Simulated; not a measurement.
**Geometry relaxation, with input and output: CH$_{5}$F$_{2}$O (charge +1)**

System: CH$_{5}$F$_{2}$O, charge +1, SMILES [OH3+].FCF.
Method: RKS PBE-D4/def2-SVP.

Figures and captions count atoms from 1; the log counts them from 0 in places.

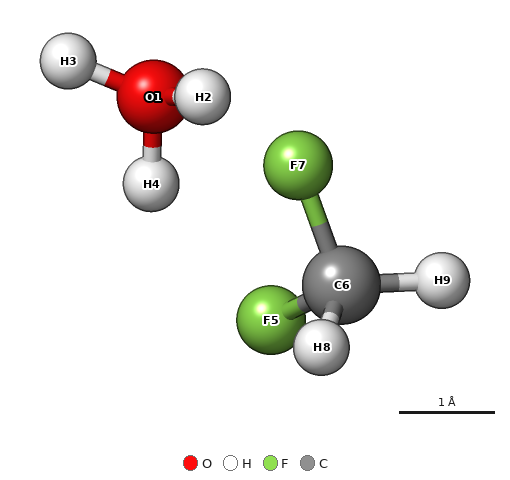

**Figure 1.** The structure as given in the input (ball-and-stick view, seen at a tilt; atoms are numbered from 1 in the order of the input). Bond lengths as drawn: C–F 1.35 to 1.37 Å, C–H 1.09 Å and H–O 0.98 to 1.00 Å.

Input:
```yaml
crystal:
  periodic: [false, false, false]
  atoms:
    - {symbol: O, position_ang: [0.075400, -0.147900, -1.835800]}
    - {symbol: H, position_ang: [0.553500, 0.300100, -1.078300]}
    - {symbol: H, position_ang: [-0.135500, 0.484800, -2.556400]}
    - {symbol: H, position_ang: [-0.733100, -0.601900, -1.493700]}
    - {symbol: F, position_ang: [-0.888100, -0.585500, 0.709700]}
    - {symbol: C, position_ang: [0.053700, -0.015900, 1.494300]}
    - {symbol: F, position_ang: [0.829100, 0.668900, 0.597800]}
    - {symbol: H, position_ang: [-0.410100, 0.690300, 2.188300]}
    - {symbol: H, position_ang: [0.655000, -0.792900, 1.974100]}
basis:
  gaussian: {orbitals: def2-SVP}
total_charge: 1
hamiltonian: {xc: pbe, dispersion: d4}
relax: {f_tol: 0.03, max_steps: 250}
```

Hardware: 4 threads of Arm Neoverse V2, 23 GiB of memory available, shared host.

Launched with:
```bash
dft run in.yaml --threads 4 --pin off --events-out ev --progress --plain --max-ram 9574MiB
```

Output:
```
Functional definition: PBE
  name "PBE"
  cite "Perdew, Burke & Ernzerhof, Phys. Rev. Lett. 77, 3865 (1996) doi:10.1103/PhysRevLett.77.3865"
  parent pbe
  parameter kappa = 0.804
  parameter beta = 0.06672455060314922
  exchange = pbe_x(kappa = kappa, mu = beta*pi^2/3)
  correlation = pbe_c(beta = beta)
887 factors; their error is unknown
mean field evaluation 1: about -8564.3600 eV, gradient 8.4e1 eV
mean field evaluation 2: about -8550.8711 eV, gradient 1.2e2 eV
mean field evaluation 4: about -8575.6706 eV, gradient 4.3e0 eV
mean field evaluation 8: about -8575.6603 eV, gradient 1.4e-1 eV
mean field -8575.66030915 eV, -315.1497035700 hartree, gradient 2.2e-5 eV, S^2 0.000000; 0 other end points of the search recorded, 0 dependent functions left out
the calculation of the forces begins
reference -8575.66033743 eV, -315.1497046091 hartree; 18, 18 occupied and 63, 63 virtual orbitals, 887 factors
relax step   1: F+E_penalty+E_count = -8575.73018453 eV  Δ(F+E_penalty+E_count) = +0.000e0 eV  max|allowed force component| = 1.044e0 eV/Å  Δτ_max = 0.0000 Å  (24 SCF iters, accepted)
these checks for a lower state are left out or cut short: starts, cluster_reference, orbital_swaps, neighbouring_geometries, increment
887 factors; their error is unknown
mean field evaluation 16: about -8575.7592 eV, gradient 3.4e0 eV
mean field -8575.74475126 eV, -315.1528067601 hartree, gradient 6.4e-6 eV, S^2 0.000000; 0 other end points of the search recorded, 0 dependent functions left out
the calculation of the forces begins
reference -8575.74477917 eV, -315.1528077858 hartree; 18, 18 occupied and 63, 63 virtual orbitals, 887 factors
relax step   2: F+E_penalty+E_count = -8575.81617342 eV  Δ(F+E_penalty+E_count) = -8.599e-2 eV  max|allowed force component| = 5.508e-1 eV/Å  Δτ_max = 0.0745 Å  (27 SCF iters, accepted)
these checks for a lower state are left out or cut short: starts, cluster_reference, orbital_swaps, neighbouring_geometries, increment
887 factors; their error is unknown
mean field -8575.77477594 eV, -315.1539101469 hartree, gradient 1.1e-5 eV, S^2 0.000000; 0 other end points of the search recorded, 0 dependent functions left out
the calculation of the forces begins
reference -8575.77480357 eV, -315.1539111621 hartree; 18, 18 occupied and 63, 63 virtual orbitals, 887 factors
relax step   3: F+E_penalty+E_count = -8575.84687976 eV  Δ(F+E_penalty+E_count) = -3.071e-2 eV  max|allowed force component| = 2.882e-1 eV/Å  Δτ_max = 0.0543 Å  (28 SCF iters, accepted)
these checks for a lower state are left out or cut short: starts, cluster_reference, orbital_swaps, neighbouring_geometries, increment
887 factors; their error is unknown
mean field evaluation 32: about -8575.7820 eV, gradient 1.8e-1 eV
mean field -8575.78208972 eV, -315.1541789232 hartree, gradient 1.8e-5 eV, S^2 0.000000; 0 other end points of the search recorded, 0 dependent functions left out
the calculation of the forces begins
reference -8575.78211763 eV, -315.1541799488 hartree; 18, 18 occupied and 63, 63 virtual orbitals, 887 factors
relax step   4: F+E_penalty+E_count = -8575.85289490 eV  Δ(F+E_penalty+E_count) = -6.015e-3 eV  max|allowed force component| = 3.727e-1 eV/Å  Δτ_max = 0.1192 Å  (27 SCF iters, accepted)
these checks for a lower state are left out or cut short: starts, cluster_reference, orbital_swaps, neighbouring_geometries, increment
887 factors; their error is unknown
mean field -8575.78995065 eV, -315.1544678071 hartree, gradient 1.5e-5 eV, S^2 0.000000; 0 other end points of the search recorded, 0 dependent functions left out
the calculation of the forces begins
reference -8575.78997845 eV, -315.1544688287 hartree; 18, 18 occupied and 63, 63 virtual orbitals, 887 factors
relax step   5: F+E_penalty+E_count = -8575.86161972 eV  Δ(F+E_penalty+E_count) = -8.725e-3 eV  max|allowed force component| = 1.595e-1 eV/Å  Δτ_max = 0.0462 Å  (27 SCF iters, accepted)
these checks for a lower state are left out or cut short: starts, cluster_reference, orbital_swaps, neighbouring_geometries, increment
887 factors; their error is unknown
mean field -8575.79665087 eV, -315.1547140358 hartree, gradient 1.6e-5 eV, S^2 0.000000; 0 other end points of the search recorded, 0 dependent functions left out
the calculation of the forces begins
reference -8575.79667896 eV, -315.1547150678 hartree; 18, 18 occupied and 63, 63 virtual orbitals, 887 factors
relax step   6: F+E_penalty+E_count = -8575.86753748 eV  Δ(F+E_penalty+E_count) = -5.918e-3 eV  max|allowed force component| = 1.535e-1 eV/Å  Δτ_max = 0.1077 Å  (27 SCF iters, accepted)
these checks for a lower state are left out or cut short: starts, cluster_reference, orbital_swaps, neighbouring_geometries, increment
887 factors; their error is unknown
mean field -8575.79810804 eV, -315.1547675859 hartree, gradient 1.7e-5 eV, S^2 0.000000; 0 other end points of the search recorded, 0 dependent functions left out
the calculation of the forces begins
reference -8575.79813641 eV, -315.1547686283 hartree; 18, 18 occupied and 63, 63 virtual orbitals, 887 factors
relax step   7: F+E_penalty+E_count = -8575.86832056 eV  Δ(F+E_penalty+E_count) = -7.831e-4 eV  max|allowed force component| = 3.063e-1 eV/Å  Δτ_max = 0.1090 Å  (27 SCF iters, accepted)
these checks for a lower state are left out or cut short: starts, cluster_reference, orbital_swaps, neighbouring_geometries, increment
887 factors; their error is unknown
mean field evaluation 64: about -8575.7944 eV, gradient 1.3e-5 eV
mean field -8575.79440487 eV, -315.1546314967 hartree, gradient 1.3e-5 eV, S^2 0.000000; 0 other end points of the search recorded, 0 dependent functions left out
the calculation of the forces begins
reference -8575.79443315 eV, -315.1546325360 hartree; 18, 18 occupied and 63, 63 virtual orbitals, 887 factors
relax step   8: F+E_penalty+E_count = -8575.86432821 eV  Δ(F+E_penalty+E_count) = +3.992e-3 eV  max|allowed force component| = 1.373e-1 eV/Å  Δτ_max = 0.2000 Å  (26 SCF iters, rejected (line search))
these checks for a lower state are left out or cut short: starts, cluster_reference, orbital_swaps, neighbouring_geometries, increment
887 factors; their error is unknown
mean field -8575.79573176 eV, -315.1546802590 hartree, gradient 1.3e-5 eV, S^2 0.000000; 0 other end points of the search recorded, 0 dependent functions left out
the calculation of the forces begins
reference -8575.79576002 eV, -315.1546812976 hartree; 18, 18 occupied and 63, 63 virtual orbitals, 887 factors
relax step   9: F+E_penalty+E_count = -8575.86607648 eV  Δ(F+E_penalty+E_count) = +2.244e-3 eV  max|allowed force component| = 1.611e-1 eV/Å  Δτ_max = 0.0304 Å  (27 SCF iters, rejected (line search))
these checks for a lower state are left out or cut short: starts, cluster_reference, orbital_swaps, neighbouring_geometries, increment
887 factors; their error is unknown
mean field -8575.79986133 eV, -315.1548320180 hartree, gradient 1.5e-5 eV, S^2 0.000000; 0 other end points of the search recorded, 0 dependent functions left out
the calculation of the forces begins
reference -8575.79988962 eV, -315.1548330576 hartree; 18, 18 occupied and 63, 63 virtual orbitals, 887 factors
relax step  10: F+E_penalty+E_count = -8575.87015286 eV  Δ(F+E_penalty+E_count) = -1.832e-3 eV  max|allowed force component| = 1.026e-2 eV/Å  Δτ_max = 0.0152 Å  (27 SCF iters, accepted)
887 factors; their error is unknown
mean field evaluation 96: about -8575.7999 eV, gradient 5.4e-5 eV
```

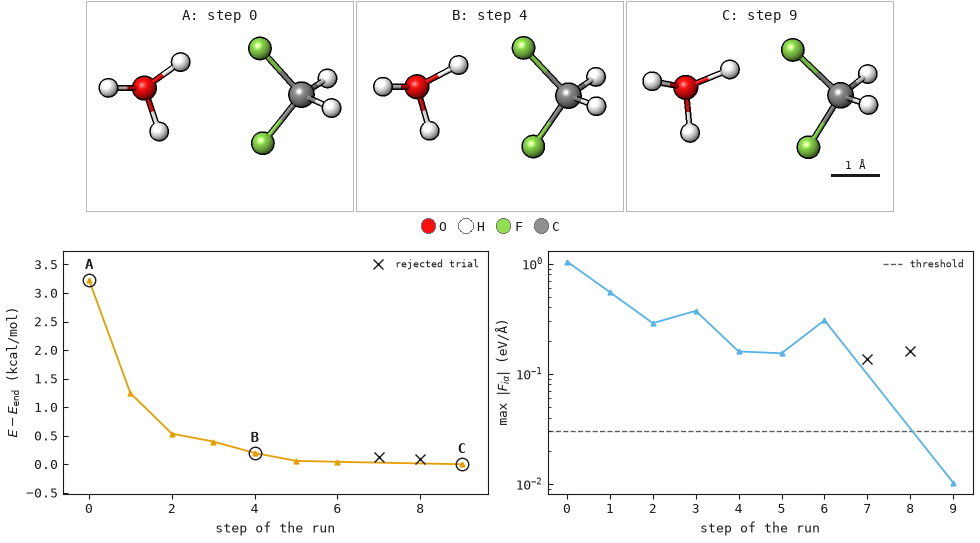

**Figure 2.** Frames of the relaxation (ball-and-stick view, seen at a tilt) above the curves, on which the letters mark them (the first geometry is step 0 here and step 1 in the log).

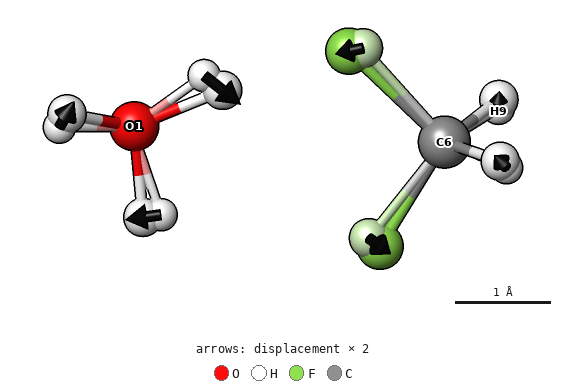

**Figure 3.** Start (faint) and end (solid) with the displacements as black arrows, magnified 2 times (ball-and-stick view, seen at a tilt). The two geometries are laid on each other by the best rigid fit. The atom that moves furthest after the best rigid fit is H2 (0.25 Å). Largest moves by element: H 0.25 Å, F 0.17 Å, O 0.03 Å, C 0.03 Å. Distances before and after: C6–F7 1.369 → 1.437 Å, O1–H2 1.002 → 1.052 Å, C6–H8 1.093 → 1.108 Å, O1–H3 0.982 → 0.986 Å. Among the angles that change: F7–C6–H8 109.4° → 106.3°, F7–C6–H9 109.4° → 106.6°, F5–C6–F7 103.0° → 105.4°. After 9 geometry steps the energy has fallen by 3.23 kcal/mol. The largest force component goes from 1 to 0.01 eV/Å. The line search rejected the trial steps at points 7, 8 (counted from 0) and went back. (Atoms are counted from 1 in the order of the input.)

```
mean field -8575.79986133 eV, -315.1548320180 hartree, gradient 1.4e-5 eV, S^2 0.000000; 1 other end points of the search recorded, 0 dependent functions left out
the calculation of the forces begins
reference -8575.79988962 eV, -315.1548330576 hartree; 18, 18 occupied and 63, 63 virtual orbitals, 887 factors
Total energy: -8575.87018115 eV, -315.1574162236 hartree
Atom 0 at     0.089911    -0.134087    -1.806409 Å, force    -0.005060    -0.003816    -0.008782 eV/Å
Atom 1 at     0.423114     0.228530    -0.877340 Å, force    -0.002680     0.001688     0.004736 eV/Å
Atom 2 at    -0.012798     0.579142    -2.479999 Å, force     0.001651    -0.002782     0.001672 eV/Å
Atom 3 at    -0.764621    -0.614197    -1.684789 Å, force     0.004610     0.005348     0.002503 eV/Å
Atom 4 at    -0.940377    -0.692790     0.825650 Å, force    -0.002872    -0.002821     0.001978 eV/Å
Atom 5 at     0.041157    -0.031234     1.474060 Å, force     0.006458    -0.000476    -0.010263 eV/Å
Atom 6 at     0.798930     0.630504     0.448424 Å, force     0.001052     0.001802     0.003847 eV/Å
Atom 7 at    -0.370152     0.767714     2.122258 Å, force     0.000781    -0.002683     0.001916 eV/Å
Atom 8 at     0.734735    -0.733582     1.978145 Å, force    -0.003938     0.003740     0.002393 eV/Å
Dipole moment:    -0.153062     0.174342    -0.832764 e Å
```

Trajectory as extended XYZ (Å, eV, eV/Å), 10 frames, from step=1 to step=10:
```
9
Properties=species:S:1:pos:R:3:forces:R:3 step=1 energy=-8575.73019
O     0.0754   -0.1479   -1.8358    0.1481  -0.2108  -0.3662
H     0.5535    0.3001   -1.0783    0.0779   0.1139   0.7275
H    -0.1355    0.4848   -2.5564   -0.1063   0.1459  -0.2295
H    -0.7331   -0.6019   -1.4937   -0.1141  -0.0080   0.2414
F    -0.8881   -0.5855    0.7097   -1.0025  -0.6673  -0.2840
C     0.0537   -0.0159    1.4943   -0.2118  -0.2279  -0.0781
F     0.8291    0.6689    0.5978    1.0445   0.8174  -0.6802
H    -0.4101    0.6903    2.1883   -0.1783   0.3779   0.3593
H     0.6550   -0.7929    1.9741    0.3426  -0.3411   0.3097
9
Properties=species:S:1:pos:R:3:forces:R:3 step=2 energy=-8575.81617
O     0.0759   -0.1495   -1.7835    0.0368  -0.1016  -0.4832
H     0.5592    0.3026   -1.0230    0.0853   0.1228   0.5508
H    -0.1439    0.4818   -2.5089   -0.0436   0.0087  -0.0569
H    -0.7344   -0.5900   -1.4202   -0.0350   0.0262   0.1699
F    -0.9019   -0.6088    0.6568   -0.3296  -0.2138  -0.1344
C     0.0496   -0.0201    1.4368   -0.1438  -0.1758   0.3917
F     0.8635    0.6831    0.5641    0.3954   0.3042  -0.4988
H    -0.4221    0.6954    2.1342   -0.0622   0.1236   0.0400
H     0.6539   -0.7946    1.9437    0.0968  -0.0943   0.0210
9
Properties=species:S:1:pos:R:3:forces:R:3 step=3 energy=-8575.84688
O     0.0872   -0.1431   -1.7638   -0.0323  -0.0462  -0.2882
H     0.5629    0.3102   -0.9821    0.0308   0.0503   0.2737
H    -0.1504    0.4936   -2.4810   -0.0215  -0.0433   0.0226
H    -0.7192   -0.5831   -1.3833    0.0221   0.0438   0.0229
F    -0.9268   -0.6391    0.6577    0.1152   0.0804   0.0432
C     0.0431   -0.0272    1.4138   -0.2191  -0.1714   0.2516
F     0.8674    0.6661    0.5126    0.0763   0.0555  -0.1728
H    -0.4224    0.7163    2.0948    0.0376  -0.0203  -0.0805
H     0.6580   -0.7938    1.9313   -0.0090   0.0512  -0.0725
9
Properties=species:S:1:pos:R:3:forces:R:3 step=4 energy=-8575.85289
O     0.1024   -0.1365   -1.8163    0.0883   0.1249   0.3727
H     0.5130    0.2853   -0.9534    0.0003  -0.0222  -0.0945
H    -0.1387    0.5405   -2.4963   -0.0002  -0.0507   0.0875
H    -0.7030   -0.6177   -1.4962   -0.0657  -0.0234  -0.1327
F    -0.9416   -0.6454    0.7297    0.0397   0.0136   0.0139
C     0.0330   -0.0339    1.4539    0.1320   0.1124  -0.1549
F     0.8558    0.6429    0.4965   -0.1655  -0.1390  -0.0310
H    -0.3957    0.7452    2.1166    0.0027  -0.0303  -0.0331
H     0.6748   -0.7803    1.9655   -0.0316   0.0147  -0.0280
9
Properties=species:S:1:pos:R:3:forces:R:3 step=5 energy=-8575.86162
O     0.1044   -0.1348   -1.7831   -0.0740  -0.0128   0.1384
H     0.5042    0.2786   -0.9085    0.0414  -0.0011  -0.0734
H    -0.1237    0.5500   -2.4573   -0.0139  -0.0361   0.0271
H    -0.7105   -0.6166   -1.4855    0.0173   0.0187  -0.1595
F    -0.9395   -0.6560    0.7191   -0.0666  -0.0474   0.0017
C     0.0326   -0.0344    1.4304    0.0527   0.0442  -0.0268
F     0.8454    0.6313    0.4606    0.0482   0.0523   0.0558
H    -0.3947    0.7535    2.0816    0.0033  -0.0160   0.0131
H     0.6817   -0.7715    1.9428   -0.0084  -0.0019   0.0235
9
Properties=species:S:1:pos:R:3:forces:R:3 step=6 energy=-8575.86754
O     0.1020   -0.1321   -1.7975    0.0573   0.0647  -0.0888
H     0.4631    0.2574   -0.8981    0.0577   0.0259   0.0725
H    -0.0790    0.5675   -2.4699    0.0176  -0.0050   0.0051
H    -0.7267   -0.6236   -1.5917   -0.1535  -0.1095  -0.0061
F    -0.9474   -0.6714    0.7796    0.0176   0.0090  -0.0388
C     0.0374   -0.0322    1.4523   -0.0377   0.0053   0.0640
F     0.8246    0.6278    0.4560    0.0119   0.0171  -0.0019
H    -0.3769    0.7614    2.1053    0.0048   0.0037  -0.0057
H     0.7028   -0.7548    1.9640    0.0243  -0.0110  -0.0004
9
Properties=species:S:1:pos:R:3:forces:R:3 step=7 energy=-8575.86832
O     0.0935   -0.1322   -1.8085   -0.3063  -0.0579  -0.0615
H     0.4217    0.2298   -0.8765   -0.0163  -0.0112  -0.0177
H    -0.0232    0.5856   -2.4793    0.0420  -0.0795   0.0949
H    -0.7630   -0.6258   -1.6944    0.2926   0.1561   0.0036
F    -0.9401   -0.6898    0.8239    0.0150   0.0122   0.0069
C     0.0419   -0.0304    1.4750    0.0047  -0.0064   0.0115
F     0.8073    0.6263    0.4530   -0.0197  -0.0087  -0.0260
H    -0.3680    0.7701    2.1219   -0.0126   0.0047  -0.0060
H     0.7299   -0.7337    1.9850    0.0005  -0.0092  -0.0058
9
Properties=species:S:1:pos:R:3:forces:R:3 step=8 energy=-8575.86433 accepted=F
O     0.0638   -0.1327   -1.7974    0.1235  -0.1373  -0.0001
H     0.3794    0.2505   -0.8711    0.0014   0.0491   0.0382
H     0.1369    0.4927   -2.5548   -0.0875   0.0191   0.0193
H    -0.8349   -0.5274   -1.7179   -0.0755   0.0324  -0.0875
F    -0.9377   -0.7323    0.8827   -0.0132  -0.0135   0.0345
C     0.0431   -0.0406    1.4932    0.0059  -0.0051  -0.0216
F     0.7180    0.6692    0.4392    0.0990   0.0559   0.0452
H    -0.3610    0.7367    2.1710   -0.0334  -0.0075   0.0073
H     0.7922   -0.7161    1.9552   -0.0202   0.0069  -0.0354
9
Properties=species:S:1:pos:R:3:forces:R:3 step=9 energy=-8575.86608 accepted=F
O     0.0859   -0.1356   -1.8058    0.0384   0.0177   0.0162
H     0.4259    0.2298   -0.8799   -0.0034  -0.0103  -0.0109
H    -0.0113    0.5756   -2.4819   -0.0077   0.0011  -0.0131
H    -0.7727   -0.6042   -1.6754   -0.0327  -0.0138  -0.0025
F    -0.9281   -0.6930    0.8264   -0.0866  -0.1106  -0.1547
C     0.0509   -0.0287    1.4714   -0.1611   0.0118   0.0522
F     0.8076    0.6326    0.4426   -0.0127  -0.0451   0.1466
H    -0.3869    0.7602    2.1149    0.1513   0.0779  -0.0014
H     0.7288   -0.7367    1.9878    0.1144   0.0715  -0.0324
9
Properties=species:S:1:pos:R:3:forces:R:3 step=10 energy=-8575.87015
O     0.0899   -0.1341   -1.8064   -0.0051  -0.0038  -0.0088
H     0.4231    0.2285   -0.8773   -0.0027   0.0017   0.0047
H    -0.0128    0.5791   -2.4800    0.0017  -0.0028   0.0017
H    -0.7646   -0.6142   -1.6848    0.0046   0.0053   0.0025
F    -0.9404   -0.6928    0.8256   -0.0029  -0.0028   0.0020
C     0.0412   -0.0312    1.4741    0.0065  -0.0005  -0.0103
F     0.7989    0.6305    0.4484    0.0011   0.0018   0.0038
H    -0.3702    0.7677    2.1223    0.0008  -0.0027   0.0019
H     0.7347   -0.7336    1.9781   -0.0039   0.0037   0.0024
```

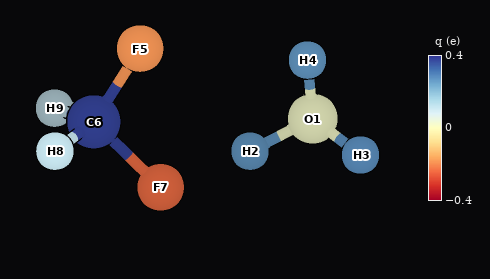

**Figure 4.** Mulliken charges, as the colour of each atom (ball-and-stick view, seen at a tilt; atoms are numbered from 1 in the order of the input; Mulliken charges depend strongly on the basis). By element: O +0.02, H +0.11 to +0.28, F −0.24 to −0.19 and C +0.38 e.

Summary:

```csv
quantity,value
outcome,converged
total energy,−8575.8702 eV
mean-field energy,−8575.7999 eV
dispersion energy,−0.0703 eV
SCF solution under orbital rotations,stable
largest force (length of the vector) at the end,0.012 eV/Å
wall time,7 s (CPU time 23 s)
peak memory,0.14 GiB
```
